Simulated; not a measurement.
**Si on a Si(111) slab cut from the Fd-3m phase: a line through a two-coordinate scan**

One line of a two-coordinate grid on Si on a Si(111) slab cut from the Fd-3m phase (4 atoms of substrate and one adsorbate in a 1 × 1 cell): position of Si5 along the long diagonal of the hexagonal surface cell, from above Si4 is varied, at height of Si5 above the plane of Si4 = 3.97 Å.

Program: an electronic-structure code. Level of theory: DFT LDA, scalar-relativistic, plane waves, PAW. These are calculated values, not measurements.

19 further runs of the same task are left out: 19 set aside as unsound or not needed.

### 1 The starting structure

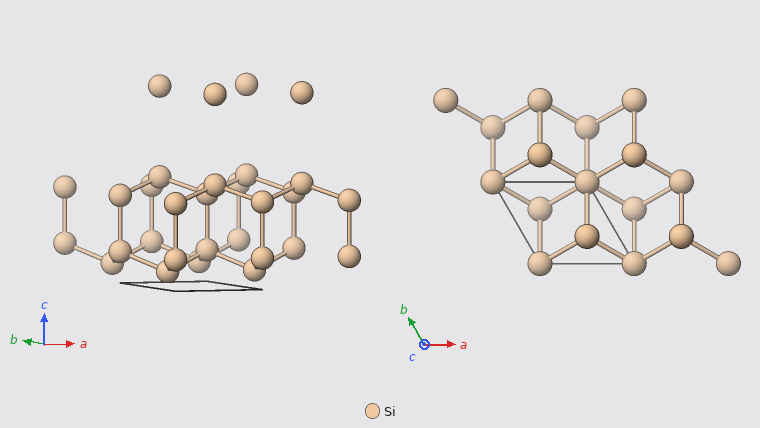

The starting structure, seen from the side (left, normal up) and from above (right) (silicon light orange; 2×2 surface cells, with atoms on the cell's edges repeated; the outline under the slab is one cell, and the vacuum is left out).

Structure file:

```
CELL_PARAMETERS angstrom
3.81975 0.00000 0.00000
-1.90988 3.30800 0.00000
0.00000 0.00000 20.87747
ATOMIC_POSITIONS crystal
Si 0.33333 0.66667 0.19159
Si 0.00000 0.00000 0.22894
Si 0.00000 0.00000 0.34659
Si 0.66667 0.33333 0.37732
Si 0.66667 0.33333 0.56748
```

This is the geometry of the first run shown, built on a cell relaxed beforehand with the same method.

### 2 What is varied

Atoms count from 1 in the order of the input.

Si is moved along a line over the surface and along the normal, above a rigid substrate.

- position of Si5 along the long diagonal of the hexagonal surface cell, from above Si4: 9 values from 0.00 to 5.88 Å, periodic
- height of Si5 above the plane of Si4: 8 values from −0.19 to 3.97 Å

Nothing else is relaxed. Points are written as (first, second).

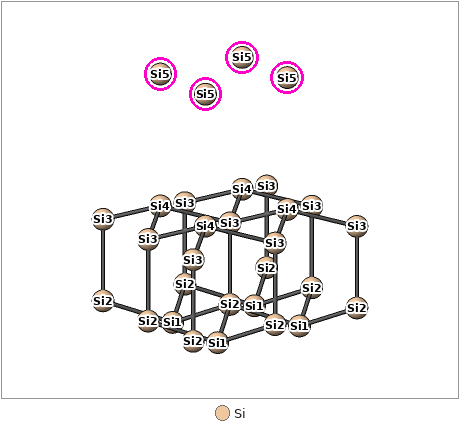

The geometry at (0.00 Å, 3.97 Å). Rings mark the moved atoms.

### 3 The run at (0.00 Å, 3.97 Å)

The cell repeats along c, and a dipole correction in the vacuum removes the field between the copies.

Input file input.yaml:

```yaml
crystal:
  lattice:
    - [3.8197534856, 0.0, 0.0]
    - [-1.9098767428, 3.3080035547, 0.0]
    - [0.0, 0.0, 20.8774703619]
  atoms:
    - { symbol: Si, position: [0.3333333333, 0.6666666667, 0.1915940931] }
    - { symbol: Si, position: [0.0, 0.0, 0.2289407592] }
    - { symbol: Si, position: [0.0, 0.0, 0.3465910495] }
    - { symbol: Si, position: [0.6666666667, 0.3333333333, 0.3773191975] }
    - { symbol: Si, position: [0.6666666667, 0.3333333333, 0.5674763348], spin: 2.0 }
basis:
  ecutwfc: 420
kpoints:
  mp_grid: { grid: [9, 9, 1] }
hamiltonian:
  xc: lda
scf:
  occupations: { method: gaussian, width: 0.05 }
output:
  forces: true
  eigenvalues: true
  populations: true
magnetization:
  spin_polarized: true
efield:
  axis: 3
  dipole_correction: true
  ramp_width: 0.04
```

On the command line:

```sh
> dft run input.yaml --threads 1 --pin off --max-ram 3072MiB --backend cpu --events-out ev --progress --plain --runs-dir out
```

Output, cut to the lines that bear on the results:

```text
Warning: RAYON_NUM_THREADS=1 ignored (pool sized by the plan → 1); use --threads N
[...]
Pseudopotentials: kind: paw
Pseudopotential: Si, paw, valence charge 4, recommended cutoff 420 eV (normal), Si.paw
Functional definition: SPW92
[...]
Crystal: 5 atoms, lattice volume = 263.803 Å³
Basis set: ecut = 420 eV, 5169 PW (Γ)
Bands: 16, of which v1, the nominal top of the filled ones, is band 10 counted from 1 (9 counted from 0)
Symmetry: 6 space group operations
k-points: 12 of 81 (time reversal used)
[...]
Starting moments: Σ|m| = 2 μB on 1 of 5 sites
[...]
SCF iter   1: F=—  HF=-3038.921703 eV  |F-HF|=—  |Δ(HF+E_count)|=         —  Δρ=2.07e-2 (↑2.07e-2 ↓1.29e-2)  dr2=3.01e1  dr2_m=1.97e-1  M=0.897 μB ∫|m|=0.901 μB  β_m=0.30  ethr=3.10e-3  p=-0.000 e·Å  D=-2.87e-8 V/Å  ΔV_dip=0.00 eV  dr2_dipole=1.66e1  V_vac-E_F(+/−)=5.86/5.86 eV  ⟨swp⟩=8.3 [...]
spin-set hold released at iteration 9 (site moments contracting): the magnetisation degrees of freedom join the quasi-Newton model from the next iteration; the mixer history was flushed
[...]
density mixer auto → broyden: no gap read (density of states about μ 0.94 of a free-electron gas's, 10 screened modes)
[...]
SCF iter  22: F=-3037.677257 eV  HF=-3037.677257 eV  |F-HF|=3.64e-12  |Δ(HF+E_count)|=  3.33e-10  Δρ=5.44e-8 (↑5.16e-8 ↓5.44e-8)  dr2=2.09e-11  dr2_m=3.61e-12  M=0.251 μB ∫|m|=0.253 μB  ethr=1.00e-12  p=0.013 e·Å  D=8.72e-3 V/Å  ΔV_dip=-0.18 eV  dr2_dipole=2.18e-13  [...]
Magnetization: 0.2506 μB (10.1253 up, 9.8747 down)
Absolute magnetization: 0.2528 μB (∫|ρ↑−ρ↓|, with the PAW one-centre terms)
Spin contamination: 0.0011 ħ² per cell (⟨S²⟩ above its minimum at these occupations)
Per-site moments (μB) at R_I (Å): [(0.022335327423332236, 0.9648835950262374), (0.0034468015842082415, 0.9648835950262374), (0.005536062409272817, 0.947409429655453), (0.0010894432333978916, 0.947409429655453), (0.12088919843989906, 1.5756483128043421)]
Free energy (F): -3037.677257 eV
[...]
E sigma→0 (E₀):  -3037.673531 eV
Entropy (-TS):   -0.007453 eV (-1.491 meV/atom)
Fermi energy:    -0.602851 eV
Dipole field:    D = 0.008722 V/Å  (p = 0.012716 e·Å, saw-weighted, corrected)
Work function:   Φ+ = 4.7144 eV   Φ− = 4.8965 eV
Levels:          The Fermi level and band energies are counted from a zero that moves with the ramp; work functions are not
[...]
--- Forces (eV/Å), atoms counted from 1 ---
  atom   1  Si     0.00000000    -0.00000000     0.61626245
  atom   2  Si    -0.00000000     0.00000000    -0.49764803
  atom   3  Si    -0.00000000    -0.00000000    -0.13931386
  atom   4  Si     0.00000000     0.00000000     0.53998157
  atom   5  Si    -0.00000000    -0.00000000    -0.51937310
[...]
--- Band table (eV; the first three rows and the last of 24) ---
  k-point 0 ↑: bands = ["-12.1062", "-10.9317", "-8.0645", "-5.7624", "-2.4123", "-1.5939", "-1.5939", "-1.1125", "-0.9091", "-0.9091", "0.6534", "1.7587", "2.1180", "2.2696", "2.2696", "2.5743"]
[...]
--- Löwdin populations: 5 sites ---
  site symbol       q [e]    m [muB]
     0     Si      3.9439     0.0714
     1     Si      3.9645     0.0009
     2     Si      3.9411     0.0124
     3     Si      3.9629     0.0032
     4     Si      3.9911     0.1600
  spilling = 0.009830 (of n_electrons = 20.000000)
```

It took 14 s on 1 thread of Intel Xeon 6975P-C (Granite Rapids), shared host; peak memory 0.45 GiB.

This gives work function 4.71 eV (top face), 4.90 eV (bottom face); dipole along +c 0.013 e·Å per cell.

### 4 Grid point (0.74 Å, 3.97 Å)

input.yaml: that of step 3 with these lines changed.

```diff
@@ -10,3 +10,3 @@
     - { symbol: Si, position: [0.6666666667, 0.3333333333, 0.3773191975] }
-    - { symbol: Si, position: [0.6666666667, 0.3333333333, 0.5674763348], spin: 2.0 }
+    - { symbol: Si, position: [0.7777777778, 0.2222222222, 0.5674763348], spin: 2.0 }
 basis:
```

On the command line:

```sh
> dft run input.yaml --threads 1 --pin off --max-ram 3072MiB --backend cpu --events-out ev --progress --plain --runs-dir out
```

Output, cut to the lines that bear on the results:

```text
[...]
SCF converged after 22 iterations
Magnetization: 0.1721 μB (10.0860 up, 9.9140 down)
Absolute magnetization: 0.1724 μB (∫|ρ↑−ρ↓|, with the PAW one-centre terms)
Spin contamination: 0.0016 ħ² per cell (⟨S²⟩ above its minimum at these occupations)
Per-site moments (μB) at R_I (Å): [(0.0066337357648935695, 0.96488359494201), (0.0011421559069627358, 0.96488359494201), (0.0018298289730791966, 0.9474094295696721), (0.0006070393912638075, 0.9474094295696721), (0.10939907171942419, 1.5756483128015133)]
Free energy (F): -3037.645810 eV
[...]
E sigma→0 (E₀):  -3037.642912 eV
Entropy (-TS):   -0.005796 eV (-1.159 meV/atom)
Fermi energy:    -0.592917 eV
Dipole field:    D = 0.009099 V/Å  (p = 0.013265 e·Å, saw-weighted, corrected)
Work function:   Φ+ = 4.7103 eV   Φ− = 4.9003 eV
Levels:          The Fermi level and band energies are counted from a zero that moves with the ramp; work functions are not
[...]
--- Forces (eV/Å), atoms counted from 1 ---
  atom   1  Si    -0.02736084     0.01579679     0.61253824
  atom   2  Si     0.02901129    -0.01674968    -0.50801829
  atom   3  Si    -0.00657626     0.00379680    -0.12273869
  atom   4  Si     0.07008992    -0.04046644     0.46519736
  atom   5  Si    -0.06516414     0.03762254    -0.44706526
[...]
--- Band table (eV; the first three rows and the last of 50) ---
  k-point 0 ↑: bands = ["-12.1104", "-10.9295", "-8.0614", "-5.7593", "-2.4008", "-1.6054", "-1.6022", "-1.1085", "-0.9051", "-0.9004", "0.6514", "1.7426", "2.1206", "2.2683", "2.2909", "2.5567"]
[...]
--- Löwdin populations: 5 sites ---
  site symbol       q [e]    m [muB]
     0     Si      3.9452     0.0211
     1     Si      3.9642     0.0005
     2     Si      3.9427     0.0041
     3     Si      3.9603     0.0026
     4     Si      3.9906     0.1424
  spilling = 0.009855 (of n_electrons = 20.000000)
```

It took 20 s on 1 thread of Intel Xeon 6975P-C (Granite Rapids), shared host; peak memory 0.52 GiB.

This gives work function 4.71 eV (top face), 4.90 eV (bottom face); dipole along +c 0.013 e·Å per cell.

### 5 The run at (1.47 Å, 3.97 Å)

input.yaml: that of step 4 with these lines changed.

```diff
@@ -10,3 +10,3 @@
     - { symbol: Si, position: [0.6666666667, 0.3333333333, 0.3773191975] }
-    - { symbol: Si, position: [0.7777777778, 0.2222222222, 0.5674763348], spin: 2.0 }
+    - { symbol: Si, position: [0.8888888889, 0.1111111111, 0.5674763348], spin: 2.0 }
 basis:
```

On the command line:

```sh
> dft run input.yaml --threads 1 --pin off --max-ram 3072MiB --backend cpu --events-out ev --progress --plain --runs-dir out
```

Output, cut to the lines that bear on the results:

```text
[...]
SCF converged after 22 iterations
Magnetization: 0.1563 μB (10.0781 up, 9.9219 down)
Absolute magnetization: 0.1571 μB (∫|ρ↑−ρ↓|, with the PAW one-centre terms)
Spin contamination: 0.0026 ħ² per cell (⟨S²⟩ above its minimum at these occupations)
Per-site moments (μB) at R_I (Å): [(0.00023153704601071783, 0.96488359494201), (0.00038398927809109616, 0.96488359494201), (0.0003939609277426338, 0.9474094295696721), (0.000769553558138099, 0.9474094295696721), (0.11625302031879212, 1.5756483128015133)]
Free energy (F): -3037.589380 eV
[...]
E sigma→0 (E₀):  -3037.587793 eV
Entropy (-TS):   -0.003176 eV (-0.635 meV/atom)
Fermi energy:    -0.575892 eV
Dipole field:    D = 0.012389 V/Å  (p = 0.018062 e·Å, saw-weighted, corrected)
Work function:   Φ+ = 4.6669 eV   Φ− = 4.9256 eV
Levels:          The Fermi level and band energies are counted from a zero that moves with the ramp; work functions are not
[...]
--- Forces (eV/Å), atoms counted from 1 ---
  atom   1  Si    -0.02734090     0.01578528     0.61367372
  atom   2  Si     0.02793411    -0.01612776    -0.53974392
  atom   3  Si     0.00245222    -0.00141579    -0.08797581
  atom   4  Si     0.05057713    -0.02920072     0.34060762
  atom   5  Si    -0.05362232     0.03095886    -0.32665061
[...]
--- Band table (eV; the first three rows and the last of 50) ---
  k-point 0 ↑: bands = ["-12.1076", "-10.9116", "-8.0798", "-5.7503", "-2.3849", "-1.6107", "-1.6091", "-1.1300", "-0.8775", "-0.8736", "0.6507", "1.7314", "2.1462", "2.2561", "2.2725", "2.5504"]
[...]
--- Löwdin populations: 5 sites ---
  site symbol       q [e]    m [muB]
     0     Si      3.9484     0.0006
     1     Si      3.9648     0.0007
     2     Si      3.9448     0.0007
     3     Si      3.9576     0.0034
     4     Si      3.9867     0.1497
  spilling = 0.009885 (of n_electrons = 20.000000)
```

Run time: 21 s. Hardware: 1 thread of Intel Xeon 6975P-C (Granite Rapids), shared host; peak memory 0.52 GiB.

Read from this run: work function 4.67 eV (top face), 4.93 eV (bottom face); dipole along +c 0.018 e·Å per cell.

### 6 The run at (2.21 Å, 3.97 Å)

input.yaml: that of step 5 with these lines changed.

```diff
@@ -10,3 +10,3 @@
     - { symbol: Si, position: [0.6666666667, 0.3333333333, 0.3773191975] }
-    - { symbol: Si, position: [0.8888888889, 0.1111111111, 0.5674763348], spin: 2.0 }
+    - { symbol: Si, position: [1.0, 0.0, 0.5674763348], spin: 2.0 }
 basis:
```

On the command line:

```sh
> dft run input.yaml --threads 1 --pin off --max-ram 3072MiB --backend cpu --events-out ev --progress --plain --runs-dir out
```

Output, cut to the lines that bear on the results:

```text
Warning: RAYON_NUM_THREADS=1 ignored (pool sized by the plan → 1); use --threads N
[...]
Pseudopotentials: kind: paw
Pseudopotential: Si, paw, valence charge 4, recommended cutoff 420 eV (normal), Si.paw
Functional definition: SPW92
[...]
Crystal: 5 atoms, lattice volume = 263.803 Å³
Basis set: ecut = 420 eV, 5169 PW (Γ)
Bands: 16, of which v1, the nominal top of the filled ones, is band 10 counted from 1 (9 counted from 0)
Symmetry: 6 space group operations
k-points: 12 of 81 (time reversal used)
[...]
Starting moments: Σ|m| = 2 μB on 1 of 5 sites
[...]
SCF iter   1: F=—  HF=-3038.858770 eV  |F-HF|=—  |Δ(HF+E_count)|=         —  Δρ=2.11e-2 (↑2.11e-2 ↓1.30e-2)  dr2=3.14e1  dr2_m=2.09e-1  M=0.822 μB ∫|m|=0.822 μB  β_m=0.30  ethr=3.10e-3  p=-0.000 e·Å  D=-2.87e-8 V/Å  ΔV_dip=0.00 eV  dr2_dipole=1.74e1  V_vac-E_F(+/−)=5.82/5.82 eV  ⟨swp⟩=8.2 [...]
Work function:   Φ+ = 4.6328 eV   Φ− = 4.9346 eV
Levels:          The Fermi level and band energies are counted from a zero that moves with the ramp; work functions are not
[...]
--- Forces (eV/Å), atoms counted from 1 ---
  atom   1  Si     0.00000000    -0.00000000     0.61285597
  atom   2  Si    -0.00000000     0.00000000    -0.56035726
  atom   3  Si     0.00000000    -0.00000000    -0.06500116
  atom   4  Si     0.00000000     0.00000000     0.29281374
  atom   5  Si    -0.00000000     0.00000000    -0.28044261
[...]
--- Band table (eV; the first three rows and the last of 24) ---
  k-point 0 ↑: bands = ["-12.1062", "-10.9027", "-7.9754", "-5.7450", "-2.3664", "-1.6124", "-1.6124", "-1.0851", "-0.8628", "-0.8628", "0.6577", "1.7352", "2.1632", "2.3813", "2.3813", "2.5455"]
[...]
--- Löwdin populations: 5 sites ---
  site symbol       q [e]    m [muB]
     0     Si      3.9500     0.0025
     1     Si      3.9651    -0.0007
     2     Si      3.9461    -0.0001
     3     Si      3.9561    -0.0033
     4     Si      3.9848    -0.1275
  spilling = 0.009892 (of n_electrons = 20.000000)
```

Wall time 14 s (1 thread of Intel Xeon 6975P-C (Granite Rapids), shared host); peak memory 0.46 GiB.

From the log: work function 4.63 eV (top face), 4.93 eV (bottom face); dipole along +c 0.021 e·Å per cell.

(Continued in part 2 of 2.)
